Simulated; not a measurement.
# Geometry relaxation of Ir (part 1 of 2)

Ir (slab, 4 atoms in the cell), computed with DFT RPBE, scalar-relativistic, plane waves, PAW, no spin polarisation.

The structure derives from an entry of the Crystallography Open Database. The input holds or restrains some coordinates. Forces given for the steps count only the free coordinates. Figures and captions count atoms from 1; the log counts them from 0 in places.

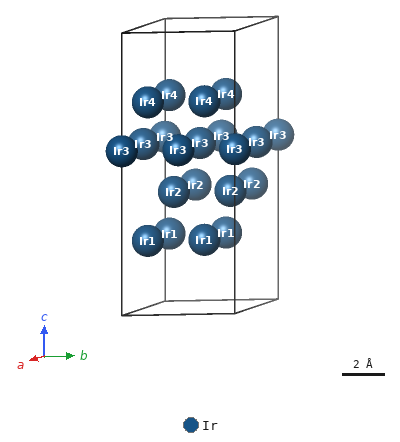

**Figure 1.** The input geometry (spheres-only view of the 2 × 2 repeat of the cell, with the vacuum cut short, seen slightly off an axis; atoms are numbered from 1 in the order of the input). An atom can appear more than once, as a periodic image.

## The input
```yaml
crystal:
  lattice:
    - [2.7480319808, 0.0, 0.0]
    - [-1.3740159904, 2.3798655058, 0.0]
    - [0.0, 0.0, 23.7312761499]
  atoms:
    - { symbol: Ir, position: [0.6666666667, 0.3333333333, 0.3581771139] }
    - { symbol: Ir, position: [0.3333333333, 0.6666666667, 0.4527257046] }
    - { symbol: Ir, position: [0.0, 0.0, 0.5472742954] }
    - { symbol: Ir, position: [0.6666666667, 0.3333333333, 0.6418228861] }
basis:
  ecutwfc: 420
kpoints:
  mp_grid: { grid: [12, 12, 1] }
hamiltonian:
  xc: rpbe
scf:
  occupations: { method: gaussian, width: 0.1 }
output:
  forces: true
  eigenvalues: true
  write_density: true
  write_potential: true
  elf: true
  volumetric_format: npy
relax:
  adjacent_minimum: "off"
  f_tol: 0.03
  max_steps: 70
  constraints: [{ sites: [0, 1] }]
efield:
  axis: 3
  dipole_correction: true
```

Run as:
```bash
dft run input.yaml --threads 1 --pin off --max-ram 2560MiB --backend cpu --events-out ev --progress --plain --runs-dir out
```

## Output
```
Engine: dft, x86_64-unknown-linux-gnu
Pseudopotentials: kind: paw
Pseudopotential: Ir, paw, valence charge 17, recommended cutoff 420 eV (normal), Ir.paw
Functional definition: RPBE
  parameter kappa = 0.804
  parameter beta = 0.06672455060314922
  exchange = rpbe_x(kappa = kappa, mu = beta*pi^2/3)
  correlation = pbe_c(beta = beta)
Crystal: 4 atoms, lattice volume = 155.201 Å³
Basis set: ecut = 420 eV, 3037 PW (Γ), exchange–correlation on 40×40×320 points (8 copies of the dense FFT grid, shifted against one another)
Bands: 41, of which v1, the nominal top of the filled ones, is band 34 counted from 1 (33 counted from 0)
Symmetry: 6 space group operations
k-points: 19 of 144 (time reversal used)
Non-local potential: Ir, projectors of the file, l = 0: 3, l = 1: 2, l = 2: 2, l = 3: 1
PAW form: soft (Blöchl's): semilocal exchange-correlation on the pseudo side does not see the compensation charge
PAW frozen core: Ir, regenerated for the run's functional, and the local potential with it (the file was generated under x = pbe(κ = 0.804, μ = 0.2195149727645171), c = pbe(β = 0.06672455060314922))
PAW one-centre angular grid: Ir, 590 points (default); XC on 64 Gauss nodes
Initial density: superposition of atomic densities (neutral atoms: chi_scale 0, normalization atom), corrected by the library's trained network
Initial wavefunctions: pseudopotential atomic-orbital guess
Functional: x = rpbe, c = pbe(β = 0.06672455060314922)
SCF iter   1: F=—  HF=-47793.344281 eV  |F-HF|=—  |Δ(HF+E_count)|=         —  Δρ=7.02e-3  dr2=4.07e-1  ethr=1.77e-3  p=0.000 e·Å  D=2.10e-13 V/Å  ΔV_dip=-0.00 eV  dr2_dipole=9.40e-8  V_vac-E_F(+/−)=5.17/5.17 eV  ⟨swp⟩=7.6  Hψ=3430  notcnv=0  defer=2
efield: sawtooth ramp at fractional position 0.9500 (placed from the atoms, in the widest stretch of the axis that holds none; the zero of the levels goes with the place), width 0.1000; the density the first Hamiltonian is built on has a dipole p = 0.000 e·Å; the dipole correction subtracts the counter field D = 2.10e-13 V/Å, which shifts the + side's vacuum level by -0.00 eV against the − side's; the planar-averaged density in the ramp window peaks in size at 2.7e-5 e/Å³
preconditioner: auto → LDOS  [metal: Δε(μ)=0.058 eV  Ē_g=5.995 eV  σ=0.100 eV  W_gap=0.32  n_scr=16 (ndim 8)  ℏωp=17.9 eV  f_vac=0.563  D(μ)=4.56/eV (n_scr^D=16)  β→1.0]
SCF iter   2: F=—  HF=-47793.344966 eV  |F-HF|=—  |Δ(HF+E_count)|=   6.85e-4  Δρ=3.09e-3  dr2=3.96e-2  ethr=5.98e-4  p=-0.000 e·Å  D=-2.37e-6 V/Å  ΔV_dip=0.00 eV  dr2_dipole=1.20e-6  V_vac-E_F(+/−)=5.30/5.29 eV  ⟨swp⟩=1.8  Hψ=967  notcnv=0  defer=13
SCF iter   3: F=—  HF=-47793.342016 eV  |F-HF|=—  |Δ(HF+E_count)|=   2.95e-3  Δρ=8.96e-4  dr2=2.21e-3  ethr=5.82e-5  p=0.000 e·Å  D=8.88e-7 V/Å  ΔV_dip=-0.00 eV  dr2_dipole=3.71e-8  V_vac-E_F(+/−)=5.32/5.32 eV  ⟨swp⟩=2.1  Hψ=1072  notcnv=0  defer=13
SCF iter   4: F=—  HF=-47793.341815 eV  |F-HF|=—  |Δ(HF+E_count)|=   2.01e-4  Δρ=1.47e-4  dr2=5.32e-5  ethr=3.24e-6  p=-0.000 e·Å  D=-4.39e-6 V/Å  ΔV_dip=0.00 eV  dr2_dipole=5.01e-9  V_vac-E_F(+/−)=5.32/5.32 eV  ⟨swp⟩=2.3  Hψ=1098  notcnv=0  defer=13
iter 5 did not close the SCF: its close was put off for the readings that it lacked (scf_convergence_deferred on its scf_iter line)
SCF iter   5: F=-47793.341825 eV  HF=-47793.341830 eV  |F-HF|=5.03e-6  |Δ(HF+E_count)|=   1.47e-5  Δρ=5.51e-5  dr2=1.22e-5  ethr=7.82e-8  p=0.000 e·Å  D=5.01e-7 V/Å  ΔV_dip=-0.00 eV  dr2_dipole=2.00e-12  V_vac-E_F(+/−)=5.32/5.32 eV  ⟨swp⟩=3.1  Hψ=1503  notcnv=0  defer=13
SCF iter   6: F=-47793.341833 eV  HF=-47793.341833 eV  |F-HF|=1.38e-7  |Δ(HF+E_count)|=   2.90e-6  Δρ=1.74e-5  dr2=7.05e-7  ethr=1.79e-8  p=-0.000 e·Å  D=-8.46e-7 V/Å  ΔV_dip=0.00 eV  dr2_dipole=3.93e-14  V_vac-E_F(+/−)=5.32/5.32 eV  ⟨swp⟩=16.7  Hψ=7817  notcnv=0
SCF 1 converged in 6 iterations: F = -47793.341833 eV  dr2 = 7.05e-7
  greatest PAW one-centre occupation: 1.000 electrons in one spin orbital (limit 2), on the Ir atom at site 2 (counted from 0), in its partial waves of l = 0
relax step   1: F+E_penalty+E_count = -47793.34183296 eV  Δ(F+E_penalty+E_count) = +0.000e0 eV  max|allowed force component| = 4.451e-1 eV/Å  Δτ_max = 0.0000 Å  (6 SCF iters, dr2 threshold 2.25e-5 eV, accepted)
Initial density: handed on by an earlier stage of this run
Initial wavefunctions: those handed on with the density
iter 1 solved again at ethr=2.28e-3 eV; its pass at ethr=3.10e-3 eV (dr2=1.55e0 eV) is discarded
SCF iter   1: F=—  HF=-47793.343678 eV  |F-HF|=—  |Δ(HF+E_count)|=         —  Δρ=1.16e-2  dr2=1.48e0  ethr=2.28e-3  p=-0.000 e·Å  D=-1.02e-6 V/Å  ΔV_dip=0.00 eV  dr2_dipole=6.34e-1  V_vac-E_F(+/−)=5.30/5.30 eV  ⟨swp⟩=1.0  Hψ=3115  notcnv=0  defer=2
efield: sawtooth ramp at fractional position 0.9500 (handed on by an earlier solve), width 0.1000; the density the first Hamiltonian is built on has a dipole p = -0.000 e·Å; the dipole correction subtracts the counter field D = -1.02e-6 V/Å, which shifts the + side's vacuum level by +0.00 eV against the − side's; the planar-averaged density in the ramp window peaks in size at 4.5e-6 e/Å³
preconditioner: auto → LDOS  [metal: Δε(μ)=0.077 eV  Ē_g=6.198 eV  σ=0.100 eV  W_gap=0.40  n_scr=16 (ndim 8)  ℏωp=17.9 eV  f_vac=0.572  D(μ)=4.26/eV (n_scr^D=16)  β→1.0]
SCF iter   2: F=—  HF=-47793.337358 eV  |F-HF|=—  |Δ(HF+E_count)|=   6.32e-3  Δρ=4.79e-3  dr2=1.42e-1  ethr=2.18e-3  p=0.013 e·Å  D=1.53e-2 V/Å  ΔV_dip=-0.36 eV  dr2_dipole=4.32e-2  V_vac-E_F(+/−)=5.02/5.38 eV  ⟨swp⟩=2.1  Hψ=948  notcnv=0  defer=2
SCF iter   3: F=—  HF=-47793.322510 eV  |F-HF|=—  |Δ(HF+E_count)|=   1.48e-2  Δρ=2.10e-3  dr2=2.46e-2  ethr=2.08e-4  p=-0.000 e·Å  D=-1.97e-4 V/Å  ΔV_dip=0.00 eV  dr2_dipole=3.83e-3  V_vac-E_F(+/−)=5.30/5.30 eV  ⟨swp⟩=2.9  Hψ=1440  notcnv=0  defer=9
SCF iter   4: F=—  HF=-47793.317968 eV  |F-HF|=—  |Δ(HF+E_count)|=   4.54e-3  Δρ=3.63e-4  dr2=3.16e-4  ethr=3.62e-5  p=0.003 e·Å  D=3.70e-3 V/Å  ΔV_dip=-0.09 eV  dr2_dipole=4.38e-5  V_vac-E_F(+/−)=5.23/5.32 eV  ⟨swp⟩=2.2  Hψ=1223  notcnv=0  defer=11
SCF iter   5: F=—  HF=-47793.318033 eV  |F-HF|=—  |Δ(HF+E_count)|=   6.57e-5  Δρ=1.47e-4  dr2=7.34e-5  ethr=4.65e-7  p=0.003 e·Å  D=3.24e-3 V/Å  ΔV_dip=-0.08 eV  dr2_dipole=1.31e-6  V_vac-E_F(+/−)=5.24/5.32 eV  ⟨swp⟩=2.9  Hψ=1416  notcnv=0  defer=14
SCF iter   6: F=-47793.318038 eV  HF=-47793.318035 eV  |F-HF|=2.78e-6  |Δ(HF+E_count)|=   1.41e-6  Δρ=4.76e-5  dr2=6.26e-6  ethr=1.82e-8  p=0.002 e·Å  D=2.88e-3 V/Å  ΔV_dip=-0.07 eV  dr2_dipole=1.11e-7  V_vac-E_F(+/−)=5.25/5.32 eV  ⟨swp⟩=18.4  Hψ=8364  notcnv=0
SCF 2 converged in 6 iterations: F = -47793.318038 eV  dr2 = 6.26e-6
relax step   2: F+E_penalty+E_count = -47793.31803752 eV  Δ(F+E_penalty+E_count) = +2.380e-2 eV  max|allowed force component| = 8.495e-1 eV/Å  Δτ_max = 0.1948 Å  (6 SCF iters, dr2 threshold 1.24e-5 eV, rejected (line search))
iter 1 solved again at ethr=7.40e-4 eV; its pass at ethr=3.10e-3 eV (dr2=5.03e-1 eV) is discarded
SCF iter   1: F=—  HF=-47793.371539 eV  |F-HF|=—  |Δ(HF+E_count)|=         —  Δρ=6.85e-3  dr2=5.76e-1  ethr=7.40e-4  p=0.002 e·Å  D=2.88e-3 V/Å  ΔV_dip=-0.07 eV  dr2_dipole=2.50e-1  V_vac-E_F(+/−)=5.27/5.34 eV  ⟨swp⟩=1.5  Hψ=2790  notcnv=0  defer=13
efield: sawtooth ramp at fractional position 0.9500 (handed on by an earlier solve), width 0.1000; the density the first Hamiltonian is built on has a dipole p = 0.002 e·Å; the dipole correction subtracts the counter field D = 2.88e-3 V/Å, which shifts the + side's vacuum level by -0.07 eV against the − side's; the planar-averaged density in the ramp window peaks in size at 1.0e-6 e/Å³
eigensolver tolerance schedule calibrated: the retry pair's looser diagonalisation under-reported the residual by θ = 0.13 (0.20/decade); ethr = c·dr2/N_el runs at the constant in force after the calibration composes with the one it found (an armed cap, an earlier calibration), c = 2.4e-2
preconditioner: auto → LDOS  [metal: Δε(μ)=0.075 eV  Ē_g=6.072 eV  σ=0.100 eV  W_gap=0.40  n_scr=16 (ndim 8)  ℏωp=17.9 eV  f_vac=0.565  D(μ)=4.56/eV (n_scr^D=16)  β→1.0]
SCF iter   2: F=—  HF=-47793.363877 eV  |F-HF|=—  |Δ(HF+E_count)|=   7.66e-3  Δρ=2.77e-3  dr2=1.96e-2  ethr=2.04e-4  p=-0.003 e·Å  D=-3.64e-3 V/Å  ΔV_dip=0.09 eV  dr2_dipole=1.25e-3  V_vac-E_F(+/−)=5.38/5.30 eV  ⟨swp⟩=2.0  Hψ=1181  notcnv=0  defer=13
SCF iter   3: F=—  HF=-47793.362771 eV  |F-HF|=—  |Δ(HF+E_count)|=   1.11e-3  Δρ=1.79e-3  dr2=1.38e-2  ethr=6.96e-6  p=0.003 e·Å  D=3.15e-3 V/Å  ΔV_dip=-0.07 eV  dr2_dipole=7.36e-4  V_vac-E_F(+/−)=5.25/5.32 eV  ⟨swp⟩=3.0  Hψ=1766  notcnv=0  defer=13
SCF iter   4: F=—  HF=-47793.359720 eV  |F-HF|=—  |Δ(HF+E_count)|=   3.05e-3  Δρ=3.30e-4  dr2=3.09e-4  ethr=4.88e-6  p=0.001 e·Å  D=1.11e-3 V/Å  ΔV_dip=-0.03 eV  dr2_dipole=9.23e-5  V_vac-E_F(+/−)=5.29/5.31 eV  ⟨swp⟩=2.1  Hψ=1271  notcnv=0  defer=13
SCF iter   5: F=—  HF=-47793.359700 eV  |F-HF|=—  |Δ(HF+E_count)|=   2.06e-5  Δρ=9.44e-5  dr2=4.63e-5  ethr=1.10e-7  p=0.001 e·Å  D=8.75e-4 V/Å  ΔV_dip=-0.02 eV  dr2_dipole=6.77e-6  V_vac-E_F(+/−)=5.29/5.31 eV  ⟨swp⟩=2.9  Hψ=1570  notcnv=0  defer=13
SCF iter   6: F=—  HF=-47793.359712 eV  |F-HF|=—  |Δ(HF+E_count)|=   1.21e-5  Δρ=3.11e-5  dr2=2.68e-6  ethr=1.64e-8  p=0.001 e·Å  D=1.01e-3 V/Å  ΔV_dip=-0.02 eV  dr2_dipole=1.71e-7  V_vac-E_F(+/−)=5.29/5.31 eV  ⟨swp⟩=2.3  Hψ=1431  notcnv=0  defer=13
SCF iter   7: F=—  HF=-47793.359714 eV  |F-HF|=—  |Δ(HF+E_count)|=   2.23e-6  Δρ=1.30e-5  dr2=3.64e-7  ethr=9.50e-10  p=0.001 e·Å  D=1.07e-3 V/Å  ΔV_dip=-0.03 eV  dr2_dipole=1.93e-8  V_vac-E_F(+/−)=5.29/5.31 eV  ⟨swp⟩=3.1  Hψ=1558  notcnv=0  defer=13
SCF iter   8: F=-47793.359715 eV  HF=-47793.359715 eV  |F-HF|=6.24e-8  |Δ(HF+E_count)|=   6.17e-7  Δρ=3.50e-6  dr2=4.39e-8  ethr=3.55e-11  p=0.001 e·Å  D=1.13e-3 V/Å  ΔV_dip=-0.03 eV  dr2_dipole=1.61e-8  V_vac-E_F(+/−)=5.29/5.31 eV  ⟨swp⟩=17.8  Hψ=6827  notcnv=0
SCF 3 converged in 8 iterations: F = -47793.359715 eV  dr2 = 4.39e-8
relax step   3: F+E_penalty+E_count = -47793.35971464 eV  Δ(F+E_penalty+E_count) = -1.788e-2 eV  max|allowed force component| = 5.048e-2 eV/Å  Δτ_max = 0.0870 Å  (8 SCF iters, accepted)
SCF iter   1: F=—  HF=-47793.359879 eV  |F-HF|=—  |Δ(HF+E_count)|=         —  Δρ=3.93e-4  dr2=1.95e-3  ethr=2.40e-5  p=0.001 e·Å  D=1.13e-3 V/Å  ΔV_dip=-0.03 eV  dr2_dipole=8.41e-4  V_vac-E_F(+/−)=5.29/5.32 eV  ⟨swp⟩=2.0  Hψ=1360  notcnv=0  defer=10
efield: sawtooth ramp at fractional position 0.9500 (handed on by an earlier solve), width 0.1000; the density the first Hamiltonian is built on has a dipole p = 0.001 e·Å; the dipole correction subtracts the counter field D = 1.13e-3 V/Å, which shifts the + side's vacuum level by -0.03 eV against the − side's; the planar-averaged density in the ramp window peaks in size at 6.0e-7 e/Å³
preconditioner: auto → LDOS  [metal: Δε(μ)=0.072 eV  Ē_g=6.072 eV  σ=0.100 eV  W_gap=0.39  n_scr=16 (ndim 8)  ℏωp=17.9 eV  f_vac=0.566  D(μ)=4.59/eV (n_scr^D=16)  β→1.0]
SCF iter   2: F=—  HF=-47793.359854 eV  |F-HF|=—  |Δ(HF+E_count)|=   2.49e-5  Δρ=1.64e-4  dr2=7.03e-5  ethr=2.87e-6  p=0.001 e·Å  D=7.86e-4 V/Å  ΔV_dip=-0.02 eV  dr2_dipole=3.53e-6  V_vac-E_F(+/−)=5.29/5.31 eV  ⟨swp⟩=1.6  Hψ=972  notcnv=0  defer=10
SCF iter   3: F=—  HF=-47793.359856 eV  |F-HF|=—  |Δ(HF+E_count)|=   1.59e-6  Δρ=1.11e-4  dr2=5.70e-5  ethr=1.03e-7  p=0.001 e·Å  D=1.14e-3 V/Å  ΔV_dip=-0.03 eV  dr2_dipole=7.12e-7  V_vac-E_F(+/−)=5.29/5.31 eV  ⟨swp⟩=3.0  Hψ=1667  notcnv=0  defer=10
SCF iter   4: F=—  HF=-47793.359844 eV  |F-HF|=—  |Δ(HF+E_count)|=   1.20e-5  Δρ=1.45e-5  dr2=4.35e-7  ethr=8.38e-8  p=0.001 e·Å  D=1.03e-3 V/Å  ΔV_dip=-0.02 eV  dr2_dipole=8.49e-8  V_vac-E_F(+/−)=5.29/5.31 eV  ⟨swp⟩=2.0  Hψ=1107  notcnv=0  defer=10
SCF iter   5: F=—  HF=-47793.359844 eV  |F-HF|=—  |Δ(HF+E_count)|=   2.79e-7  Δρ=5.69e-6  dr2=1.37e-7  ethr=1.47e-10  p=0.001 e·Å  D=1.03e-3 V/Å  ΔV_dip=-0.02 eV  dr2_dipole=8.38e-9  V_vac-E_F(+/−)=5.29/5.31 eV  ⟨swp⟩=16.7  Hψ=7150  notcnv=0
SCF iter   6: F=-47793.359844 eV  HF=-47793.359844 eV  |F-HF|=3.04e-8  |Δ(HF+E_count)|=   1.18e-7  Δρ=1.78e-6  dr2=8.05e-9  ethr=1.47e-10  p=0.001 e·Å  D=1.04e-3 V/Å  ΔV_dip=-0.02 eV  dr2_dipole=1.07e-10  V_vac-E_F(+/−)=5.29/5.31 eV  ⟨swp⟩=11.8  Hψ=5869  notcnv=0
SCF 4 converged in 6 iterations: F = -47793.359844 eV  dr2 = 8.05e-9
relax step   4: F+E_penalty+E_count = -47793.35984430 eV  Δ(F+E_penalty+E_count) = -1.297e-4 eV  max|allowed force component| = 8.141e-3 eV/Å  Δτ_max = 0.0060 Å  (6 SCF iters, accepted)
```

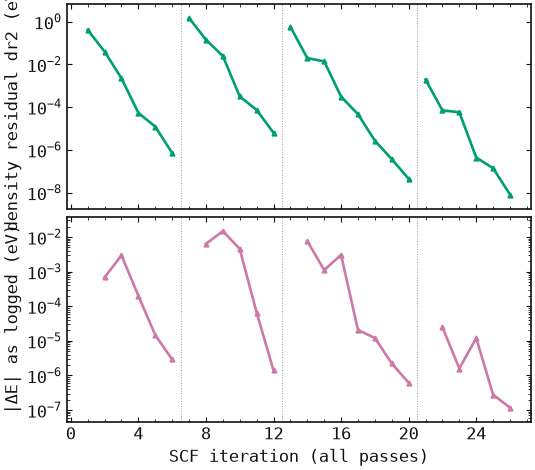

**Figure 2.** Convergence of the self-consistent field: density residual dr2 and size of the energy change against the SCF iteration. The dotted lines part the SCF passes of the relaxation: geometry steps, rejected trials and re-solves on a re-selected basis. The passes take 6, 6, 8 and 6 iterations.

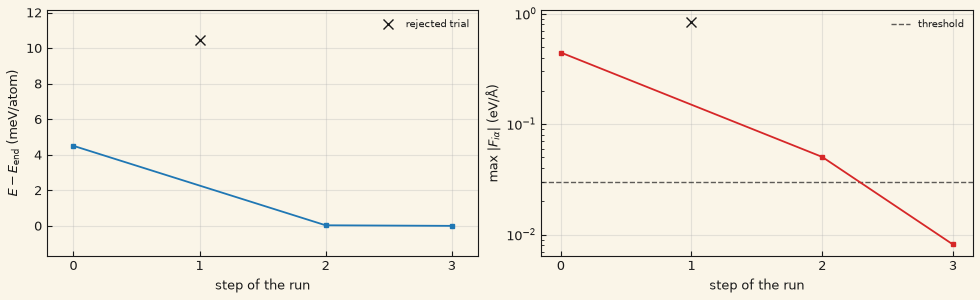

**Figure 3.** Progress of the restrained relaxation, step by step (the first geometry is step 0 here and step 1 in the log).

Timing: the RPBE relaxation behind this (4 atoms in its input) needed 2 min (wall time) on one thread of AMD EPYC (Zen 3), with a peak memory of 0.43 GiB. The host was shared with other jobs. The program was a development build.
